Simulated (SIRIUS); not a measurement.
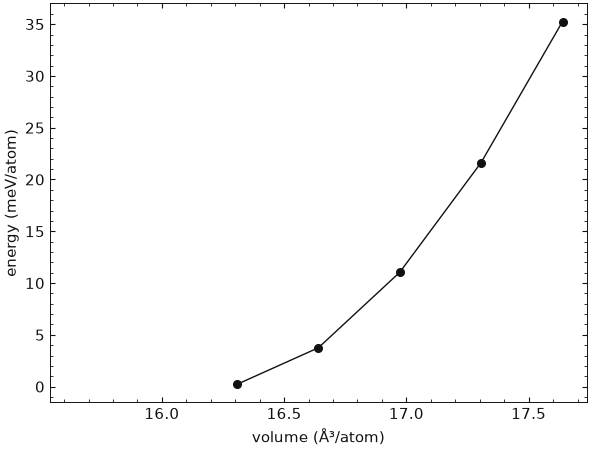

The figure shows the energy against volume for Al₃Au, space group I4/mmm (No. 139).

Structure:
```
Au Al
1.0
    -2.02533    2.02533    4.05660
     2.02533   -2.02533    4.05660
     2.02533    2.02533   -4.05660
Au Al
1 3
Cartesian
  0.0000 0.0000 0.0000
  0.0000 0.0000 4.0566
  2.0253 0.0000 2.0283
  0.0000 2.0253 2.0283
```

Computed with SIRIUS 7.12.0: all-electron LAPW DFT, no spin polarisation; energies at scaled volumes of the given cell, shape and fractions fixed, counted from the fit's minimum, third-order Birch-Murnaghan fit. Level: PBEsol.

```csv
setting,value
k mesh,9×9×9
occupations,Fermi–Dirac
smearing width,0.05 eV
potentials,all electron FP LAPW
program settings,"basis apw+lo standard, gk cutoff 3.47 1/bohr, pw cutoff 20 1/bohr"
```

The points at volume 15.64 Å³/atom and 15.97 Å³/atom are left out of the plot. What values does the calculation give there?

```json
{"volume (Å³/atom)": "15.64", "energy (meV/atom)": "6.50"}
{"volume (Å³/atom)": "15.97", "energy (meV/atom)": "1.01"}
```

Keep in mind: spin-orbit coupling left out, heavy elements; shape and atomic fractions are frozen while scaling, which makes layered, chain and framework solids too stiff.

Timing: the PBEsol equation of state behind this (4 atoms in its input) took 29 min of wall time on one thread of Arm Neoverse V2. The host was shared with other jobs, which can slow a run.
